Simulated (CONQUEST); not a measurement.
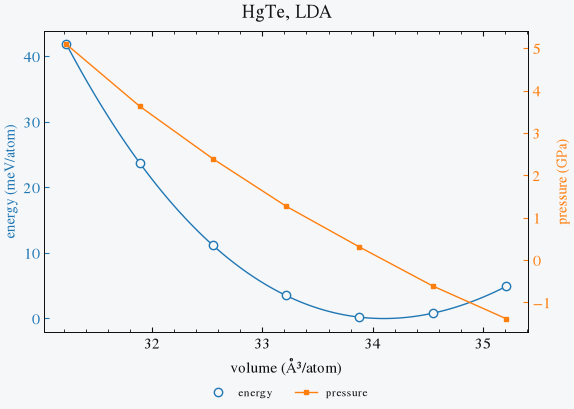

The plot gives the computed energy and pressure against volume for HgTe, space group F-43m (No. 216).

Cell as given: a = 4.546 Å, b = 4.546 Å, c = 6.429 Å, α = 90.00°, β = 90.00°, γ = 90.00°; 4 atoms.

Computed with CONQUEST 1.3: DFT in numerical atomic orbitals with pseudopotentials, no spin polarisation; energies at scaled volumes of the given cell, shape and fractions fixed, counted from the fit's minimum, third-order Birch-Murnaghan fit. Level: LDA.

k mesh 6×6×4; occupations Fermi–Dirac; smearing width 0.05 eV; potentials PseudoDojo NC LDA; program settings basis DZP, grid points 48,48,60.

Give the fitted equation-of-state parameters.

A third-order Birch–Murnaghan fit gives V0 = 34.10 Å³/atom, B0 = 46.3 GPa and B′ = 4.9.

What does the pressure do across the range?

It falls from 5.09 GPa at volume 31.22 Å³/atom to −1.38 GPa at 35.21 Å³/atom, and changes sign near 34.10 Å³/atom.

Caveats: spin-orbit coupling left out, heavy elements.

Time and hardware: the LDA equation of state behind this took 3.7 min of wall time on one thread of Intel Xeon 6975P-C (Granite Rapids). The host was shared with other jobs.
